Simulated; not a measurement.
# Optical response of a layer of WO2 (model structure), part 2 of 2

Wanted: the polarisability per area and the absorbance of a WO2 (model structure) sheet. The structure is a model built here, which may or may not match a known phase.

DFT, PBE, plane-wave PAW, default files, scalar-relativistic, independent-particle optical response without local fields.

So far: Starting point; Relaxation.

## Step 3: Ground state and bands

First the ground state: is it a metal or has it a gap?

This step: DFT, PBE, plane-wave PAW, default files, scalar-relativistic, ground state.

Contents of input.yaml:

```yaml
crystal:
  lattice:
    - [2.8340694907, 0.0, 0.0]
    - [1.4170347453, 2.454376175, 0.0]
    - [0.0, 0.0, 28.8792567046]
  atoms:
    - { symbol: W, position: [0.3333333333, 0.3333333333, 0.3310367485] }
    - { symbol: O, position: [0.0, 0.0, 0.373828102] }
    - { symbol: O, position: [0.0, 0.0, 0.2882453559] }
  periodic: [true, true, false]
kpoints:
  mp_grid: { grid: [11, 11, 1] }
  band_path:
    path:
      - [0.0, 0.0, 0.0]
      - [0.0, -0.5, 0.0]
      - [0.33333333, -0.33333333, 0.0]
      - [0.0, 0.0, 0.0]
    npoints: 20
scf:
  occupations: { method: fermi_dirac, width: 0.05 }
  n_extra_bands: 7
hamiltonian:
  xc: pbe
  pseudopotentials: { kind: paw }
output:
  forces: true
  stress: true
  populations: true
  write_bands: true
  write_density: true
  write_potential: true
  elf: true
  volumetric_format: npy
```

Run with:

```bash
$ dft run input.yaml --threads 4 --pin off --max-ram 8192MiB --backend cpu --events-out ev --progress --plain --runs-dir out
```

Numbers of over 12 decimals in the logs are rounded to 6 here.

What it wrote:

```text
[...]
Crystal: 3 atoms, lattice volume = 200.880 Å³
Basis set: ecut = 420 eV, 3925 PW (Γ), exchange–correlation on 40×40×400 points (8 copies of the dense FFT grid, shifted against one another)
Bands: 20, of which v1, the nominal top of the filled ones, is band 13 counted from 1 (12 counted from 0)
Symmetry: 12 space group operations
[...]
k-points: 16 of 121 (time reversal used)
[...]
SCF iter   1: F=—  HF=-11520.528189 eV  |F-HF|=—  |Δ(HF+E_count)|=         —  Δρ=5.23e-3  dr2=7.80e-2  ethr=1.77e-3  ⟨swp⟩=13.5  Hψ=3088  notcnv=0  defer=3
[...]
SCF iter   7: F=-11520.520182 eV  HF=-11520.520182 eV  |F-HF|=2.36e-9  |Δ(HF+E_count)|=   4.12e-7  Δρ=4.14e-6  dr2=1.32e-8  ethr=3.85e-10  ⟨swp⟩=33.3  Hψ=4455  notcnv=0
SCF 1 converged in 7 iterations: F = -11520.520182 eV  dr2 = 1.32e-8
[...]
NSCF: frozen V_eff on 61 k-points
WARN: The output density's exchange-correlation potential varies sharply where the density is thin. Do not read a vacuum level from v_tot or v_xc, or from such a field of the output density. On a cell that repeats whose density bears no net charge and no dipole along the vacuum's axis use v_es (v_loc + v_h of the components); under efield.dipole_correction with no amplitude use v_es + v_field, which holds any externa [...]
SCF converged after 7 iterations
Free energy (F): -11520.520182 eV
[...]
Internal energy: -11520.520182 eV  (E = F + TS)
E sigma→0 (E₀):  -11520.520182 eV
Entropy (-TS):   -0.000000 eV (-0.000 meV/atom)
Fermi energy:    -5.597333 eV
[...]
--- Forces (eV/Å), atoms counted from 1 ---
  atom   1  W     -0.00000000    -0.00000000     0.00000000
  atom   2  O     -0.00000000    -0.00000000     0.00369048
  atom   3  O     -0.00000000    -0.00000000    -0.00369048
  max |Σ_I F_I| component: 2.87e-16 eV/Å
--- 2D stress c σ (N/m, compression-positive) ---
        0.032090       0.000000       0.000000
        0.000000       0.032090       0.000000
        0.000000       0.000000       0.000000
  P = ½ c Tr σ = 0.0321 N/m
--- Band table (eV; the first three rows and the last of 16) ---
  k-point 0: bands = [... 9 lower, -10.8184, -10.8184, -9.8489, -6.3201, -4.4180, -4.4180, -3.4673, -3.3911, ... 3 higher]
  k-point 1: bands = [... 9 lower, -11.1260, -10.9774, -9.6683, -6.6046, -4.3781, -4.2635, -3.5323, -3.1736, ... 3 higher]
  k-point 2: bands = [... 9 lower, -11.6524, -11.3646, -9.5391, -7.3416, -4.2163, -3.8821, -3.6088, -2.6342, ... 3 higher]
  k-point 15: bands = [... 9 lower, -11.6631, -10.8865, -10.1382, -7.9755, -4.7859, -1.9942, -1.8386, -1.2779, ... 3 higher]
  the weakly bound empty levels are not read free of the cell's end (no_gap_told)
--- Löwdin populations: 3 sites ---
  site symbol       q [e]
     0      W     12.7309
     1      O      6.5544
     2      O      6.5544
  spilling = 0.006166 (of n_electrons = 26.000000)
```

The job ended after 3.6 s (4 threads of Intel Xeon Platinum 8375C at 2.90GHz (Ice Lake), shared host; peak memory 0.56 GiB; 13 s of CPU time).

This step gave:

* free energy: -11520.5202 eV
* Fermi energy: -5.597 eV
* gap by band count: 1.534 eV
* electrons: 26
* symmetry operations: 12
* gap on the path: 1.371 eV
* least direct gap on the path: 1.902 eV

There is a gap, 1.37 eV on the path, so no carriers' term is needed.

The electronic bands at the labelled points (eV, zero at the Fermi level; v1 is the highest filled band, c1 the lowest empty one):

```csv
point,v4,v3,v2,v1,c1,c2,c3,c4
Γ,-5.22,-5.22,-4.25,-0.72,1.18,1.18,2.13,2.21
M,-6.79,-4.74,-4.26,-2.17,2.47,2.93,2.93,4.43
K,-6.44,-5.16,-4.64,-2.31,0.65,3.67,3.81,4.32
Γ,-5.22,-5.22,-4.25,-0.72,1.18,1.18,2.13,2.21
```

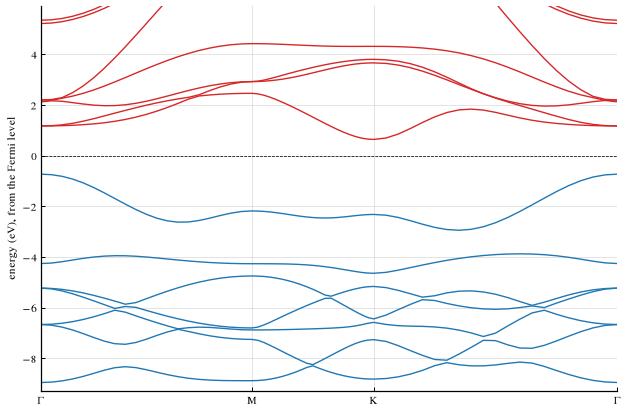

Electronic bands along the path; lines of filled and empty bands in two colours.

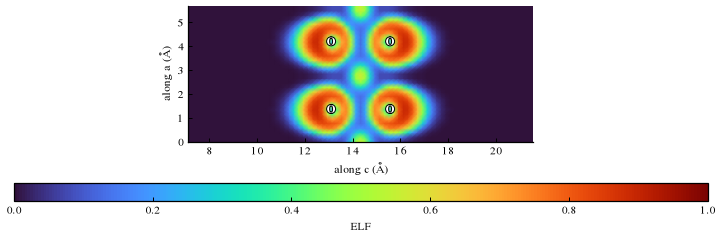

ELF in the ca plane at fractional y = 1.000, with atoms of O within 0.2 Å of it. It is the smooth field of the valence electrons, not physical close to the nuclei. The map starts off the cell's origin, so that atoms lie inside it. The far vacuum is left out of the map.

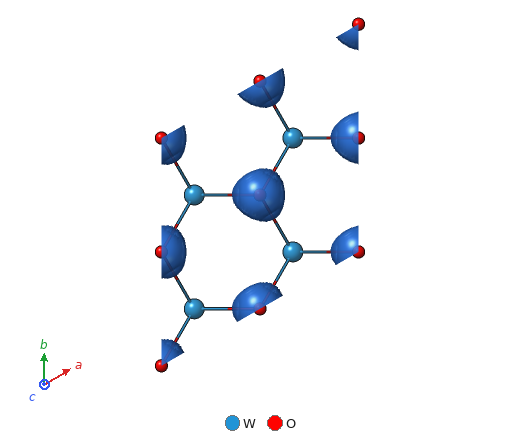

Surface of ELF = 0.81. 2×2×1 cells are drawn. Bonds to atoms that aren't drawn are left out.

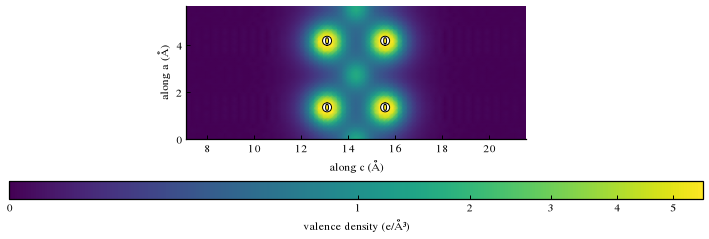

Valence density in the ca plane at fractional y = 1.000, with atoms of O within 0.2 Å of it. It is the smooth field of the valence electrons, not physical close to the nuclei. The map starts off the cell's origin, so that atoms lie inside it. The colour scale is stretched toward low values. The far vacuum is left out of the map.

## Step 4: Spectrum

With the density converged, the vertical transitions are summed over the zone.

This step: DFT, PBE, plane-wave PAW, default files, scalar-relativistic, independent-particle optical response without local fields.

input.yaml, the sections that differ from step 3:

```yaml
kpoints:
  mp_grid: { grid: [11, 11, 1] }
scf:
  occupations: { method: fixed }
output:
  optics:
    e_range: [0, 10]
    de: 0.05
    sigma: 0.1
    nscf_kmesh: { grid: [21, 21, 1] }
    bands: { spectra_wanted_up_to: 10 }
# crystal, hamiltonian: as in step 3
```

What it wrote:

```text
[...]
Crystal: 3 atoms, lattice volume = 200.880 Å³
Basis set: ecut = 420 eV, 3925 PW (Γ)
Bands: 17, of which v1, the nominal top of the filled ones, is band 13 counted from 1 (12 counted from 0)
Symmetry: 12 space group operations
[...]
k-points: 16 of 121 (time reversal used)
[...]
SCF iter   1: F=—  HF=-11520.527724 eV  |F-HF|=—  |Δ(HF+E_count)|=         —  Δρ=5.20e-3  dr2=7.71e-2  ethr=1.77e-3  ⟨swp⟩=7.6  Hψ=1984  notcnv=0  defer=26
[...]
SCF iter  10: F=-11520.520213 eV  HF=-11520.520213 eV  |F-HF|=4.18e-11  |Δ(HF+E_count)|=  4.91e-11  Δρ=1.73e-8  dr2=6.16e-13  ethr=1.00e-12  ⟨swp⟩=10.9  Hψ=1696  notcnv=0
SCF 1 converged in 10 iterations: F = -11520.520213 eV  dr2 = 6.16e-13
[...]
output.optics: what the bands over the 29 summed would add to eps1, eps2 and the energy-loss function is held between a lower and an upper bound (11 Lanczos steps). eps1, eps2 and their loss function (loss_summed_bands) are given on every row as the summed bands alone make them. Along an axis, on a row where the two bounds hold the loss function to about 1 % of the greater of itself and 0.5 % of |1/eps|, its cell (loss_completed) is given, with the completed eps1 and eps2 that it is formed of (a cell that is left empty reads nan in the table and null in the record). The two bounds hold it so along every axis on all 201 rows up to 10.000 eV. [rest of the remark cut]
SCF converged after 10 iterations
Free energy (F): -11520.520213 eV
[...]
Internal energy: -11520.520213 eV  (E = F + TS)
E sigma→0 (E₀):  -11520.520213 eV
Fermi energy:    -6.319960 eV
[...]
--- Band table (eV; the first three rows and the last of 16) ---
  k-point 0: bands = [... 9 lower, -10.8182, -10.8182, -9.8487, -6.3200, -4.4178, -4.4178, -3.4671, -3.3910]
  k-point 1: bands = [... 9 lower, -11.1259, -10.9772, -9.6681, -6.6045, -4.3780, -4.2633, -3.5321, -3.1734]
  k-point 2: bands = [... 9 lower, -11.6522, -11.3644, -9.5389, -7.3414, -4.2161, -3.8819, -3.6086, -2.6340]
  k-point 15: bands = [... 9 lower, -11.6629, -10.8863, -10.1381, -7.9754, -4.7858, -1.9940, -1.8384, -1.2777]
```

It took 18 s on 4 threads; peak memory 0.97 GiB.

Numbers from this step:

```
static polarisability along x                         : 4.303 Å
onset (0.5 % absorbance, or the direct gap if higher) : 1.902 eV
strongest absorbance peak                             : 8.915 eV
peak absorbance                                       : 25.15 %
least direct gap on the mesh                          : 1.902 eV
bands summed                                          : 29
spectra valid up to                                   : 12.52 eV
program's estimate of the k-sum error in Im epsilon   : 0.08 %
electrons in the f-sum                                : 14.07
```

The absorbance of the free sheet, E ∥ x or y has structure finer than the step of the table below, so its rows give means over 0.5 eV, whole bins alone (the curve runs from 0 to 10 eV). Peaks (eV: height): 4.70: 22.2, 5.15: 10.9, 5.95: 11.6, 7.70: 19.9, 8.90: 25.1.

The absorbance of the free sheet, E ∥ x or y by photon energy; means over each step:

| photon energy (eV) | absorbance of the free sheet, E ∥ x or y (%) |
| --- | --- |
| 1.0 | 0 |
| 1.5 | 0.00500 |
| 2.0 | 3.29 |
| 2.5 | 4.09 |
| 3.0 | 6.67 |
| 3.5 | 9.14 |
| 4.0 | 11.1 |
| 4.5 | 17.4 |
| 5.0 | 10.1 |
| 5.5 | 5.89 |
| 6.0 | 8.72 |
| 6.5 | 4.09 |
| 7.0 | 7.38 |
| 7.5 | 16.5 |
| 8.0 | 16.9 |
| 8.5 | 18.3 |
| 9.0 | 20.6 |
| 9.5 | 13.4 |

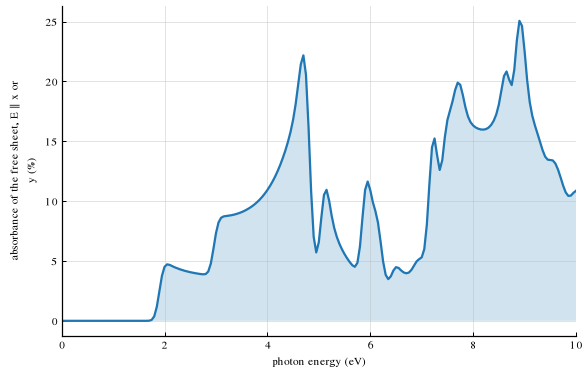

Absorbance of the free sheet, E ∥ x or y, plotted against photon energy.

The Im polarisability per area, E ∥ x or y has structure finer than the step of the table below, so its rows give means over 0.5 eV, whole bins alone (the curve runs from 0 to 10 eV). Peaks (eV: height): 2.05: 3.80, 4.70: 9.72, 5.15: 3.76, 5.95: 3.49, 7.70: 5.15, 8.90: 6.08.

The Im polarisability per area, E ∥ x or y by photon energy; means over each step:

| photon energy (eV) | Im polarisability per area, E ∥ x or y (Å) |
| --- | --- |
| 1.0 | 0 |
| 1.5 | 0.00452 |
| 2.0 | 2.63 |
| 2.5 | 2.70 |
| 3.0 | 3.74 |
| 3.5 | 4.54 |
| 4.0 | 4.92 |
| 4.5 | 7.46 |
| 5.0 | 3.65 |
| 5.5 | 1.80 |
| 6.0 | 2.53 |
| 6.5 | 1.03 |
| 7.0 | 1.83 |
| 7.5 | 4.19 |
| 8.0 | 4.04 |
| 8.5 | 4.20 |
| 9.0 | 4.69 |
| 9.5 | 2.61 |

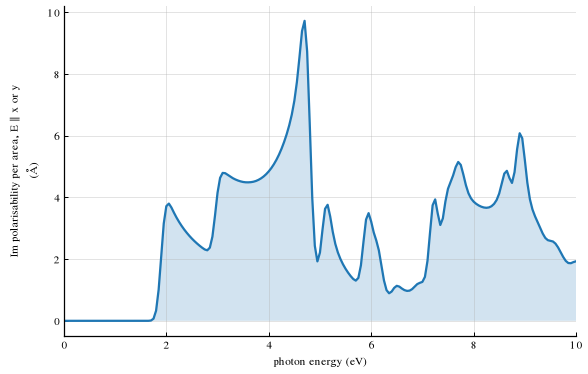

Im polarisability per area, E ∥ x or y against photon energy.

The Re polarisability per area, E ∥ x or y by photon energy:

| photon energy (eV) | Re polarisability per area, E ∥ x or y (Å) |
| --- | --- |
| 0 | 4.30 |
| 1 | 4.67 |
| 2 | 6.79 |
| 3 | 6.12 |
| 4 | 3.47 |
| 5 | -0.699 |
| 6 | -0.129 |
| 7 | 2.61 |
| 8 | 0.120 |
| 9 | -2.80 |
| 10 | -2.12 |

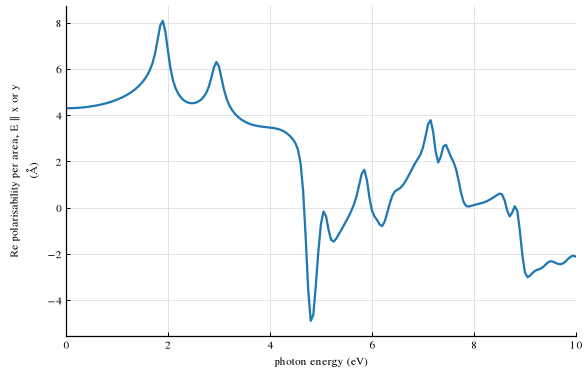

Re polarisability per area, E ∥ x or y against photon energy.

## Step 5: Static response with local fields

A static field by perturbation theory: the induced potential is included, and the Born charges come with it.

This step: DFT, PBE, plane-wave PAW, default files, scalar-relativistic, static field response by perturbation theory with local fields.

Changes to input.yaml since step 4:

```diff
@@ -17,8 +17,2 @@
   pseudopotentials: { kind: paw }
-output:
-  optics:
-    e_range: [0, 10]
-    de: 0.05
-    sigma: 0.1
-    nscf_kmesh: { grid: [21, 21, 1] }
-    bands: { spectra_wanted_up_to: 10 }
+dielectric: {}
```

What it wrote:

```text
Warning: crystal.symmetry: narrowed to the stabiliser of the run's FFT grids — unitary ops 12 → 6. A dielectric: run reduces its k-points by its symmetry operations and, unless it solves one direction alone, fills in the field directions that it does not solve by them, which is exact only for operations that map its FFT grids onto themselves: under any other, a row that it fills in would bear another direction's share of the grids' error, or an atom's Born charges a like atom's. Excluded: 6 operations. The run can therefore solve more perturbations, solve them on more k-points, or both, and cost more. [rest of the remark cut]
[...]
Crystal: 3 atoms, lattice volume = 200.880 Å³
Basis set: ecut = 420 eV, 3925 PW (Γ), exchange–correlation on 40×40×400 points (8 copies of the dense FFT grid, shifted against one another)
Bands: 17, of which v1, the nominal top of the filled ones, is band 13 counted from 1 (12 counted from 0)
Symmetry: 12 space group operations
k-points: 36 of 121 (irreducible under 2 space group operations, time reversal used)
[...]
SCF iter   1: F=—  HF=-11520.527713 eV  |F-HF|=—  |Δ(HF+E_count)|=         —  Δρ=5.19e-3  dr2=7.68e-2  ethr=1.77e-3  ⟨swp⟩=7.5  Hψ=4437  notcnv=0  defer=56
[...]
SCF iter  10: F=-11520.520182 eV  HF=-11520.520182 eV  |F-HF|=3.64e-12  |Δ(HF+E_count)|=  2.36e-11  Δρ=7.05e-8  dr2=7.38e-12  ethr=1.00e-12  ⟨swp⟩=11.0  Hψ=2956  notcnv=0
SCF 1 converged in 10 iterations: F = -11520.520182 eV  dr2 = 7.38e-12
[...]
DFPT response loops at Γ: preconditioner auto → none (the input reference at scf.mixing.eps_inf says where Resta's filter doesn't serve); β = 0.50; Broyden in place of MSR1
── the response to a field inside a basis, on 12×12×1 k-points: an SCF that follows is theirs, and a resumed run solves both again ──
Bands: 14, of which v1, the nominal top of the filled ones, is band 13 counted from 1 (12 counted from 0)
k-points: 42 of 144 (irreducible under 2 space group operations, time reversal used)
[...]
Eigensolver: Dense (42 Hₖ)
SCF iter   1: F=—  HF=-11520.517259 eV  |F-HF|=—  |Δ(HF+E_count)|=         —  Δρ=2.10e-4  dr2=1.63e-5  ethr=1.00e-1
[...]
SCF iter   4: F=-11520.517263 eV  HF=-11520.517263 eV  |F-HF|=1.69e-8  |Δ(HF+E_count)|=   1.85e-6  Δρ=1.09e-5  dr2=7.82e-8  ethr=4.03e-8
SCF 1 converged in 4 iterations: F = -11520.517263 eV  dr2 = 7.82e-8
[...]
SCF converged after 10 iterations
Free energy (F): -11520.520182 eV
[...]
Internal energy: -11520.520182 eV  (E = F + TS)
E sigma→0 (E₀):  -11520.520182 eV
Fermi energy:    -6.320045 eV
[...]
--- Band table (eV; the first three rows and the last of 36) ---
  k-point 0: bands = [... 9 lower, -10.8183, -10.8183, -9.8488, -6.3200, -4.4179, -4.4179, -3.4672, -3.3910]
  k-point 1: bands = [... 9 lower, -11.1259, -10.9772, -9.6682, -6.6045, -4.3780, -4.2634, -3.5322, -3.1735]
  k-point 2: bands = [... 9 lower, -11.6523, -11.3645, -9.5390, -7.3415, -4.2162, -3.8820, -3.6087, -2.6341]
  k-point 35: bands = [... 9 lower, -11.3397, -11.1266, -9.9448, -8.2462, -4.3681, -2.2006, -2.0435, -1.3262]
--- Dielectric response (ions clamped): 3 representative field directions + reference, inside a basis on a mesh of 144 k-points (Σ response iterations 15) ---
  ε∞ (high-frequency dielectric tensor):
        2.795938     0.000000     0.000000
        0.000000     2.795938     0.000000
        0.000000     0.000000     1.118109
  α∞ (the layer's polarisability for a field applied outside it; Å, Gaussian; ε∞ is over the cell's 28.879 Å):
        4.127314     0.000000     0.000000
        0.000000     4.127314     0.000000
        0.000000     0.000000     0.271430
  Born effective charges Z* (e; rows j = field, columns β = displacement):
    site 0:
         3.39936    0.00000    0.00000
         0.00000    3.39936   -0.00000
        -0.00000    0.00000    0.41231
    site 1:
        -1.69968   -0.00000    0.00000
        -0.00000   -1.69968    0.00000
         0.00000    0.00000   -0.20616
    site 2:
        -1.69968   -0.00000   -0.00000
        -0.00000   -1.69968   -0.00000
        -0.00000   -0.00000   -0.20616
  Z* charge neutrality: 1.510e-3 e pre-enforcement
  solved inside a basis spanned on kpoints, on 12×12×1 k-points, its susceptibility summed on 16×16×1: ε∞ is read to err by 7.6e-3, Z* by 1.6e-2 e (field_mesh: kpoints solves on kpoints); Z* is corrected for what the basis lacks
```

Elapsed: 20 s, on 4 threads; peak memory 0.94 GiB; 75 s of CPU time.

Read-outs, printed or worked out from the files:

| Quantity | Value |
| --- | --- |
| static polarisability along x | 4.127 Å |

Polarisability per area with local fields (Å):

```
4.13 0.00 0.00
0.00 4.13 0.00
0.00 0.00 0.27
```

Diagonal elements. Born, by row:

| atom | Z*xx (e) | Z*yy (e) | Z*zz (e) |
| --- | --- | --- | --- |
| W1 | 3.399 | 3.399 | 0.412 |
| O2 | -1.7 | -1.7 | -0.206 |
| O3 | -1.7 | -1.7 | -0.206 |

The principal values of the polarisability per area with local fields are 0.27, 4.13 and 4.13 Å.

## Step 6: What came out

```json
{
  "gap on the path": "1.37 eV",
  "least direct gap on the path": "1.90 eV",
  "static polarisability along x": "4.30 Å",
  "onset (0.5 % absorbance, or the direct gap if higher)": "1.90 eV",
  "strongest absorbance peak": "8.91 eV",
  "peak absorbance": "25.1 %",
  "static polarisability along x (static response with local fields)": "4.13 Å"
}
```

At this level (PBE, independent particles) the WO2 sheet has a static in-plane polarisability of 4.30 Å (4.13 Å with local fields) and absorbs 4.4 % of green light at normal incidence. The gap is indirect (1.37 eV), so absorption without phonons can begin only at the direct gap of 1.90 eV. Lines 0.1 eV wide carry a tail of absorption under the direct gap, past the threshold already at 1.81 eV. In the base run the highest peak of the absorbance is 25.1 % of normally incident light, at 8.91 eV (E ∥ x, up to 10 eV). With local fields and the functional's kernel the static response is 4.13 against 4.30 for independent particles (-4 %). In the base spectrum excitons and phonon-assisted transitions are missing, and so are local fields; PBE gaps are as a rule too small, which pulls the onset down and the polarisability up. In the base run ε includes the program's bounded estimate of what the bands above those summed add. Spin-orbit coupling is left out although heavy atoms are present. In the base run the cell is 28.9 Å high, and the in-plane polarisability is (ε − 1) times that height over 4π; a run in another cell uses its own height.

[Logs are printed without paths, hosts, clocks, repeated set-up lines and the standing remarks that a program may print on its own settings, such as how far it seeks lower states.]

[Hosts, paths, dates, database ids (printed as entryN), source tags and the programs' standing remarks are cut or masked in the printed files.]
